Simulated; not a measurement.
# Magnetic orders of EuO

EuO (space group Fm3̄m, No. 225); a = 5.144 Å. Several collinear patterns were run to self-consistency, and a Heisenberg model was made from the exchange couplings of one of them. Level: PBE+U, with U = 6 eV on Eu f.

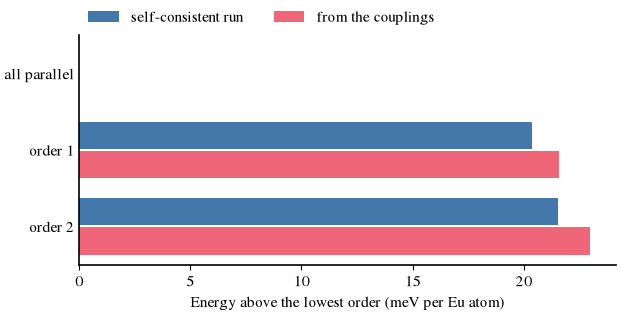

The table tells how many Eu neighbours at a given distance are antiparallel, for the strongest couplings that tell these orders apart (J in meV). Turning one neighbour from parallel to antiparallel adds 2J to the energy per atom. Other couplings, not listed, change the energies by up to 0.86 meV.

| order | of 12 at 3.64 Å (J = 1.38) | of 6 at 5.14 Å (J = 0.36) | self-consistent (meV) | from couplings (meV) |
| --- | --- | --- | --- | --- |
| all parallel | 0 | 0 | 0.00 | 0.00 |
| order 1 | 6 | 6 | 20.4 | 21.6 |
| order 2 | 8 | 0 | 21.5 | 23.0 |

Of the three collinear orders, the one with all moments parallel is lowest. Order 2 costs the most, 21.5 meV. Other patterns weren't tried. The couplings were taken from small rotations of the moments in the lowest state alone, yet they place the other orders to within 1.46 meV. The measured Curie temperature is about 69 K (arXiv:1611.07465).

Values given without a source come from calculations.

Run times and hardware (PBE+U, spin-polarised, EuO, cutoff 420 eV), all on 2 threads of Arm Neoverse V1, shared host:

| run | atoms | k-mesh | wall time |
| --- | --- | --- | --- |
| SCF | 2 | 10×10×10 | 3.4 s |
| SCF | 4 | 10×10×5 | 7.4 s |
| SCF | 4 | 10×5×10 | 10 s |
| SCF, exchange couplings and bands, from a saved state | 2 | 10×10×10 | 5.6 min |

Each time is that of one step. Some steps read the files of earlier runs, which need not all be listed here.
